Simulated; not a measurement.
# Cu_i (void) in AlN (P6_3mc), charge 0, part 2 of 2

One charge state (0) of a interstitial in AlN (P6_3mc), run in a cell of 72 host atoms with 1 Cu put in.

Plane-wave PAW DFT, r2SCAN; relaxation and single points of a defect supercell.

So far: The structure; Geometry, r2SCAN.

## Step 2: Geometry, r2SCAN (continued)

Level of this step: plane-wave PAW DFT, r2SCAN; relaxation of all atoms of a defect supercell; PAW set soft_1.

The steps of the relaxation:

```csv
step,energy less that of the first step (eV),largest force component (eV/Å)
1,0.0000,4.1699
2,-2.5306,2.9340
3,-4.0495,1.6448
4,-4.3380,0.2776
5,-4.2916,0.4802
6,-4.3569,0.0815
7,-4.3584,0.0143
8,-4.3584,0.0143
```

Relaxation step 5 was tried and not accepted.

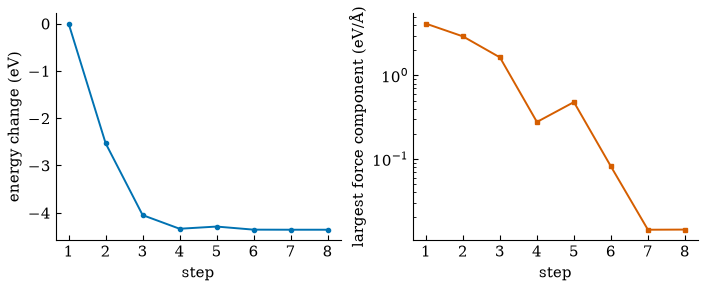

Energy and largest force along the relaxation.

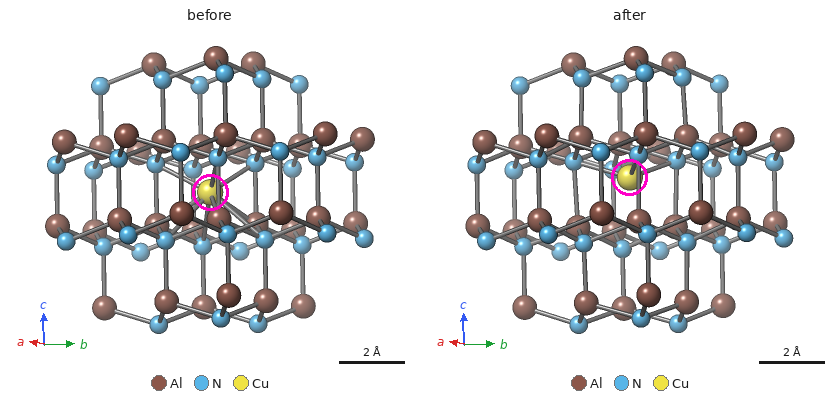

Before and after: the atoms that start within 5 Å of the centre. Cu73, which moves most, is ringed if it is among them.

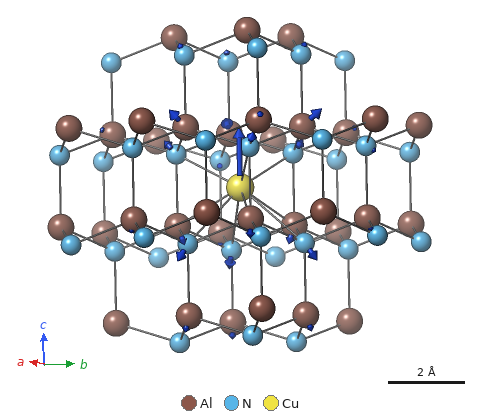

Displacements in the relaxation from the typed sites near the centre, exaggerated, the mean shift taken out; the longest in the cell stands for 0.45 Å.

The atoms that moved most (Å, from the sites as typed, ahead of the random displacement, the mean shift of all atoms taken out):

```csv
atom,dx,dy,dz,length
Cu73,0.001,-0.001,0.447,0.447
Al34,-0.102,-0.061,0.094,0.152
Al66,0.001,0.119,0.094,0.152
Al58,0.098,-0.057,0.094,0.147
N36,-0.065,-0.042,-0.104,0.130
N60,0.069,-0.038,-0.103,0.130
N68,0.003,0.077,-0.104,0.129
N67,0.055,0.045,0.074,0.102
```

The largest force component ends at 0.0143 eV/Å, within the tolerance of 0.02 eV/Å. The energy fell by 4.36 eV, counted from the randomly displaced start.

Neighbours of Cu73 at the end:

```csv
atom,distance (Å)
N35,1.950
N67,1.950
N43,1.951
Al58,2.244
Al34,2.251
Al66,2.251
Al33,2.301
Al65,2.302
Al41,2.302
```

## Step 3: Levels and charges at this geometry

The relaxed structure is kept and the sampling changed to a 2×2×2 shifted mesh. This run also reports how far each state near the gap is spread, and the spin density at the nuclei.

The sampling is now a 2×2×2 shifted mesh.

q0_M1.point/input.yaml

```yaml
crystal:
  checkpoint: "../q0_M1.relax.run"
  host: checkpoint
basis:
  ecutwfc: 500
  xc_grid: 2
hamiltonian:
  xc: r2scan
  pseudopotentials: { kind: paw, paw: { folder: soft_1 } }
kpoints:
  mp_grid: { grid: [2, 2, 2], shift: [0.5, 0.5, 0.5] }
magnetization:
  spin_polarized: true
  initial_magnetization: 1
  spin_locking: { lock_magnetization: hard }
scf:
  occupations: { method: fermi_dirac, width: 0.01 }
  max_iter: 60
output:
  forces: true
  eigenvalues: true
  charged_corrections:
    epsilon: [4.49, 4.49, 4.72]
    static_epsilon: [8.15, 8.15, 9.65]
    defect_position: [0.666667, 0.666667, 0.345]
  eigenstates: { localisation: true }
  populations: true
  efg: {}
  band_densities: [{ bands: [v1, v1] }, { bands: [c1, c1] }]
  write_density: true
  write_potential: true
  volumetric_format: npy
checkpoint:
  read: "../q0_M1.relax.run"
  write: "../q0_M1.point.run"
  compress: false
  write_wavefunctions: false
  write_every: 100000
```

The run is started by

```sh
dft run input.yaml --threads 4 --pin off --max-ram 7536MiB --backend cpu --events-out ev --progress --plain --runs-dir out
```

Numbers of over 12 decimals in the logs are rounded to 6 here.

Output:

```text
[...]
crystal.checkpoint: the structure is that of <dir>, a `relax` run, at its step 8: its result, under r2scan at a charge of 0 e; 73 atoms read, 0 with a starting moment; crystal.structure_sha256 for this input is
[...]
Crystal: 73 atoms, lattice volume = 748.907 Å³
Basis set: ecut = 500 eV, 18913 PW (Γ), exchange–correlation on 144×144×150 points (8 copies of the dense FFT grid, shifted against one another)
Bands: 227, of which v1, the nominal top of the filled ones, is band 154 counted from 1 (153 counted from 0)
Symmetry: 1 space group operations
[...]
k-points: 4 of 8 (time reversal used)
[...]
Stability of the state it starts from, as read at its close in the collinear treatment: not read, because the mixer in use, unlike msr1, does not test its closes by its own steps (another_mixer); its run was given moments
Starting moments: Σ|m| = 1 μB on 73 of 73 sites; this step starts from the density that it was given
[...]
SCF iter  10: F=-40049.350542 eV  HF=-40049.350542 eV  |F-HF|=5.46e-10  |Δ(HF+E_count)|=   4.17e-9  Δρ=5.18e-7 (↑5.18e-7 ↓4.94e-7)  dr2=4.95e-9  dr2_τ=3.55e-11  dr2_m=4.54e-11  M=1.000 μB ∫|m|=1.155 μB  ethr=9.20e-12  ⟨swp⟩=6.5  Hψ=7218  notcnv=0
SCF 1 converged in 10 iterations: F = -40049.350542 eV  dr2 = 4.95e-9
[...]
this state was not tested for a lower state beside it, because the mixer in use, unlike msr1, does not test its closes by its own steps (another_mixer; see scf.mixing.algorithm and scf.lower_state_search)
SCF converged after 10 iterations
Magnetization: 1.0000 μB (154.0000 up, 153.0000 down)
Absolute magnetization: 1.1883 μB (∫|ρ↑−ρ↓|, with the PAW one-centre terms)
[...]
Per-site moments (μB) at R_I (Å): [(8.543256816585608e-5, 0.776890), (2.4496384433194168e-5, 0.775073), (-4.982448720302446e-5, 0.774651), [... 70 left out ...]
Free energy (F): -40049.350542 eV
[...]
Internal energy: -40049.350542 eV  (E = F + TS)
E sigma→0 (E₀):  -40049.350542 eV
Fermi energy:    11.680804 (↑ 11.929967, ↓ 9.984247) eV
[...]
--- Forces (eV/Å), atoms counted from 1 ---
  atom   1  Al     0.03073261    -0.01856372    -0.02909219
  atom   2  Al    -0.03234957     0.01453289    -0.01775896
  [... 30 atoms left out ...]
  atom  33  Al     0.02720717    -0.02099356    -0.02958572
  [... 1 atom left out ...]
  atom  35  N      0.09098600    -0.00168931     0.03672673
  atom  36  N     -0.01274738     0.03971169     0.02942056
  [... 4 atoms left out ...]
  atom  41  Al     0.01309252    -0.00711045    -0.02098129
  [... 1 atom left out ...]
  atom  43  N      0.02117200    -0.00762371     0.03059890
  [... 16 atoms left out ...]
  atom  60  N     -0.04757353     0.01445129     0.00872145
  [... 4 atoms left out ...]
  atom  65  Al     0.02789430    -0.00718092    -0.02999640
  [... 1 atom left out ...]
  atom  67  N      0.04038244    -0.08972017     0.03276865
  atom  68  N     -0.03307704    -0.00331274     0.02412773
  [... 4 atoms left out ...]
  atom  73  Cu    -0.01104228     0.01086830    -0.03380060
  max |Σ_I F_I| component: 4.51e-2 eV/Å
--- PAW observables at the nuclei: V_zz in 10²¹ V/m², potentials from the cell's mean, atoms counted from 1 ---
  [... 64 lines on atoms farther from the defect left out ...]
  atom  33  Al V_zz =    +2.743843   η = 0.5862   by run symmetry: allowed
            electrostatic potential = -1230.940469 V   contact ρ = 10107.793589 e/Å³   contact ρ_s (e/Å³): all electrons +0.051826, valence +0.038530
  [... 2 lines on atoms farther from the defect left out ...]
  atom  35  N  V_zz =    +1.608087   η = 0.2151   by run symmetry: allowed
[...]
atom  36  N  V_zz =    -0.832800   η = 0.5688   by run symmetry: allowed
[...]
atom  41  Al V_zz =    +2.752675   η = 0.6221   by run symmetry: allowed
[...]
atom  43  N  V_zz =    +1.574249   η = 0.2349   by run symmetry: allowed
[...]
atom  60  N  V_zz =    -0.826545   η = 0.6158   by run symmetry: allowed
[...]
atom  65  Al V_zz =    +2.734664   η = 0.5847   by run symmetry: allowed
[...]
atom  67  N  V_zz =    +1.608006   η = 0.2152   by run symmetry: allowed
[...]
atom  68  N  V_zz =    -0.829640   η = 0.5722   by run symmetry: allowed
[...]
atom  73  Cu V_zz =    -0.742645   η = 0.1404   by run symmetry: allowed
[...]
--- Band table (eV; the first three rows and the last of 8) ---
[...]
[... further k-points left out ...]
--- Löwdin populations: 73 sites ---
  site symbol       q [e]    m [muB]
     0     Al      1.8604     0.0009
     1     Al      1.8588     0.0002
  [... 30 atoms left out ...]
    32     Al      2.0081     0.0897
  [... 1 atom left out ...]
    34      N      6.0372     0.0393
    35      N      6.0682     0.0678
  [... 4 atoms left out ...]
    40     Al      2.0085     0.0900
  [... 1 atom left out ...]
    42      N      6.0378     0.0388
  [... 16 atoms left out ...]
    59      N      6.0678     0.0690
  [... 4 atoms left out ...]
    64     Al      2.0079     0.0895
  [... 1 atom left out ...]
    66      N      6.0372     0.0392
    67      N      6.0681     0.0677
  [... 4 atoms left out ...]
    72     Cu     18.1783     0.1290
  spilling = 0.008538 (of n_electrons = 307.000000)
--- Band densities, each state counted as filled ---
  window                                       electrons  max residual (eV)  cut levels
  bands: [v1, v1]                    1.000000 + 1.000000             4.4e-4           0
  bands: [c1, c1]                    1.000000 + 1.000000             2.3e-4           0
```

It took 3.8 min on 4 threads of Arm Neoverse V1, shared host; peak memory 4.8 GiB; 15 min of CPU time.

Reading the cycles: dr2 is the Hartree energy of the density residual (eV), the measure of convergence; HF is the Harris–Foulkes estimate of the energy, which meets the free energy F at convergence.

Under r2SCAN at a 2×2×2 shifted mesh the largest force component on this structure is 0.09 eV/Å.

From eigenstates.tsv, first k-point; energies on the run's zero. The participation number counts the atoms that a state is spread over, of 73; bands count from 0.

```csv
spin,band,energy (eV),occupation,participation,largest share on,share
down,147,6.861,1.00,40.4,Cu73,0.05
down,148,7.089,1.00,8.8,Cu73,0.29
down,149,7.143,1.00,7.7,Cu73,0.31
down,150,7.201,1.00,13.3,Cu73,0.21
down,151,7.572,1.00,3.6,Cu73,0.50
down,152,7.688,1.00,4.0,Cu73,0.47
down,153,12.304,0.00,11.5,Cu73,0.24
down,154,13.091,0.00,63.0,Al58,0.03
down,155,13.179,0.00,63.5,Al66,0.03
down,156,13.298,0.00,64.8,Cu73,0.03
down,157,13.398,0.00,62.3,Al34,0.03
up,148,7.054,1.00,9.8,Cu73,0.27
up,149,7.099,1.00,9.1,Cu73,0.28
up,150,7.123,1.00,16.3,Cu73,0.19
up,151,7.513,1.00,3.8,Cu73,0.49
up,152,7.634,1.00,4.1,Cu73,0.46
up,153,11.147,1.00,9.4,Cu73,0.27
up,154,13.058,0.00,60.7,Al58,0.03
up,155,13.152,0.00,62.1,Al66,0.03
up,156,13.260,0.00,63.7,N35,0.03
up,157,13.378,0.00,62.4,Al34,0.03
up,158,13.424,0.00,67.2,Al50,0.03
```

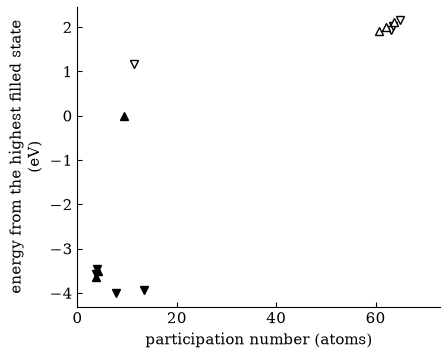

States next to the filling edge at the first k-point: energy against spread. Filled marks are occupied, open marks empty; triangles up and down are the spins.

Under r2SCAN at the first k-point of a 2×2×2 shifted mesh, the highest filled state is spin up, spread over 9 of 73 atoms, and the lowest empty one, 1.16 eV above it, is spin down, spread over 11 of 73 atoms.

Löwdin populations of the atoms near the centre, and their excess over far atoms of the same element, which can also hold differences between inequivalent host sites (the log counts sites from 0):

```csv
atom,distance from the centre (Å),electrons,excess
Cu73,0.45,18.178,-
Al33,2.04,2.008,0.147
Al65,2.04,2.008,0.146
Al41,2.04,2.009,0.147
N35,2.13,6.037,-0.034
N67,2.13,6.037,-0.034
N43,2.13,6.038,-0.034
N60,2.49,6.068,-0.004
```

The largest moments in the atoms' spheres: N60 0.06, N36 0.05, N68 0.05, Cu73 0.03, N35 0.03, N67 0.03 μB.

Contact couplings A = (2/3) μ0 ge μB gN μN ρs / (2S h), for each element's most abundant magnetic isotope:

```csv
atom,isotope,distance from the centre (Å),contact spin density (e/Å³),A (MHz)
Cu73,63Cu,0.45,12.6,2217.3
N60,14N,2.49,0.668,32.0
N68,14N,2.49,0.657,31.5
N36,14N,2.49,0.657,31.4
Al26,27Al,3.94,0.108,18.7
Al18,27Al,3.94,0.108,18.6
N35,14N,2.13,0.385,18.4
N67,14N,2.13,0.384,18.4
Al42,27Al,3.94,0.105,18.1
N43,14N,2.13,0.377,18.1
```

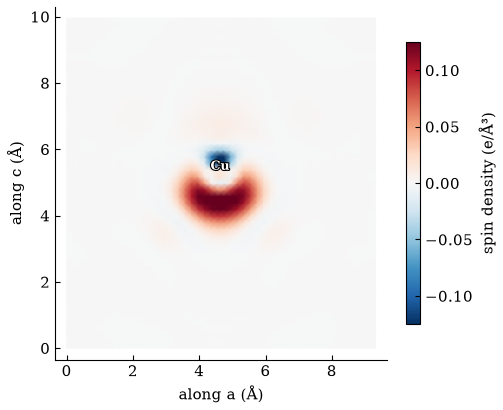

Spin density in the ac plane at fractional y = 0.667, through the centre, with atoms of Cu within 0.45 Å of it.

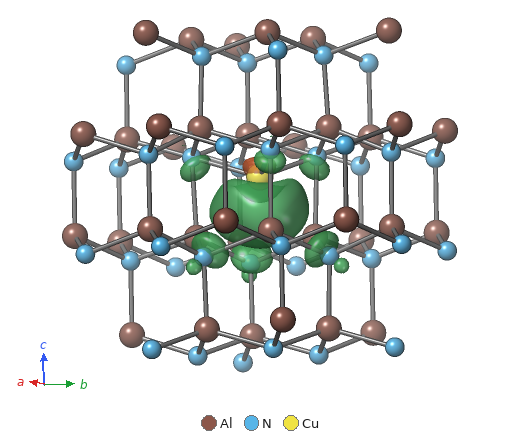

Surfaces of spin density = ±0.036 e/Å³, which hold about 50 % of the integral of its size. The two colours are the two signs. Atoms within 5.5 Å of the centre are drawn.

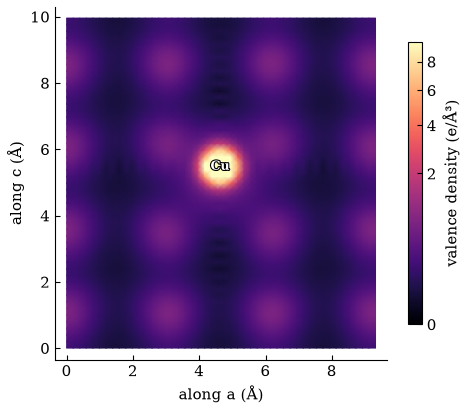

Valence density in the ac plane at fractional y = 0.667, through the centre, with atoms of Cu within 0.45 Å of it. It is the smooth field of the valence electrons, not physical close to the nuclei. The colour scale is stretched toward low values.

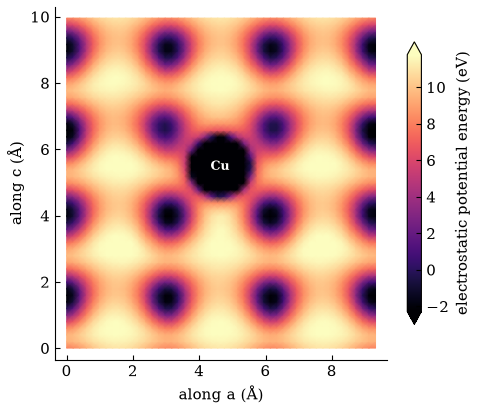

Electrostatic potential energy in the ac plane at fractional y = 0.667, through the centre, with atoms of Cu within 0.45 Å of it. With pseudopotentials it is smooth inside the atoms' cores, unlike the true potential.

From the caveats of place-levels on the r2SCAN run of this state at a 2×2×2 shifted mesh, each cut to its opening words:

- charge 0 (1 μB): its displacements don't fall off away from the defect: farther atoms stand 0.018 Å off the host's places
- charge 0 (1 μB): flagged: stability check not made

## Step 4: What came out

```yaml
charge: 0
total_moment: 1.00 μB, locked in the input
energy_gained_in_the_first_finished_relaxation_of_this_state_as_set_up: 4.36 eV, from the start as set up
largest_displacement_from_the_places_given_at_the_start: 0.45 Å
neighbours_of_cu73: N 1.95, N 1.95, N 1.95, Al 2.24, Al 2.25, Al 2.25, Al 2.30, Al 2.30, Al 2.30 Å
highest_filled_state_at_the_first_k_point: spin up, spread over 9 of 73 atoms
lowest_empty_state_at_the_first_k_point: 1.16 eV above it, spin down, spread over 11 of 73 atoms
largest_contact_hyperfine_coupling: 2217 MHz (63Cu, Cu73)
```

What this shows: At charge 0 the cell relaxes by 4.36 eV from its start (a figure that depends in part on that start) in its first finished relaxation; after the last one (r2SCAN) atoms stand up to 0.45 Å from the places given at the start; at the first k-point the highest filled state is spread over 9 of 73 atoms and the lowest empty one lies 1.16 eV above it. place-levels (r2SCAN) holds charge 0 at 1 μB, and puts (+1/0) at 4.31 eV above the valence top, with a gap of 4.88 eV. The energy fell by 4.358 eV from the randomly displaced start; against the sites as typed, Cu73 ends farthest off, by 0.45 Å, once the mean shift is taken out. What this leaves open: r2SCAN makes the gap too small and tends to spread out bound carriers.

[Logs are printed without paths, hosts, clocks, repeated set-up lines and the standing remarks that a program may print on its own settings, such as how far it seeks lower states.]

[Hosts, paths, dates, database ids (printed as entryN), source tags and the programs' standing remarks are cut or masked in the printed files.]

[A defect's name tells the site on which it was built; relaxed atoms can leave that site.]

[For some hosts the program warned that the k-mesh of the response run may be too coarse for force constants and the static dielectric constant; such warnings are not shown here.]
